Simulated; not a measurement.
# Bands of GaSe along high-symmetry lines

A single layer of GaSe with a hexagonal cell, 4.9 Å from its lowest to its highest nuclei; a = 3.742 Å in the plane. The bands below were taken from a PBE calculation with spin–orbit coupling by the program (a plane-wave cutoff of 420 eV and 18 × 18 × 1 k-points). Dots are the computed points. Zero is the top of the valence band.

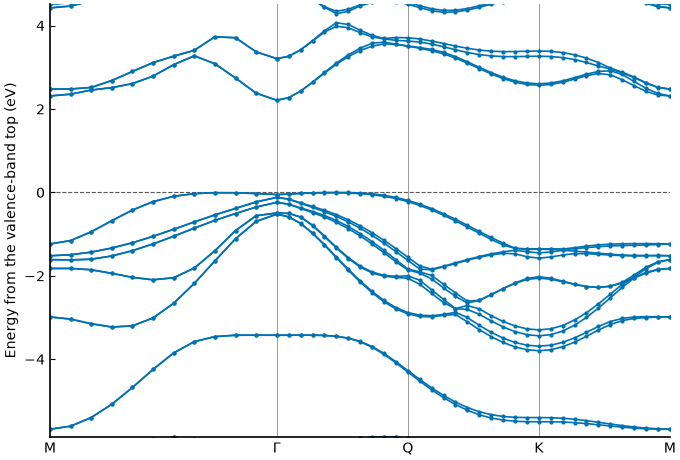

On the lines shown, the highest filled state is between Γ and Q (about 45 % of the way from Γ), the lowest empty one at Γ. The gap between them is 2.21 eV and indirect; the smallest vertical gap is 2.26 eV, at Γ. Another maximum, between Γ and M (about 27 % of the way from Γ), lies only 7 meV lower. Gaps from PBE tend to fall short of measured ones, often by a third or more.

| point | highest filled (eV) | lowest empty (eV) | difference (eV) |
| --- | --- | --- | --- |
| M | −1.24 | 2.31 | 3.55 |
| Γ | −0.05 | 2.21 | 2.26 |
| Q | −0.19 | 3.51 | 3.70 |
| K | −1.35 | 2.57 | 3.92 |

Run time: 86 s on 4 threads of Intel Xeon Platinum 8488C (Sapphire Rapids), shared host (SCF, fields at the nuclei and bands, PBE, spin-orbit, GaSe, 4 atoms, k-mesh 18×18×1, cutoff 420 eV).
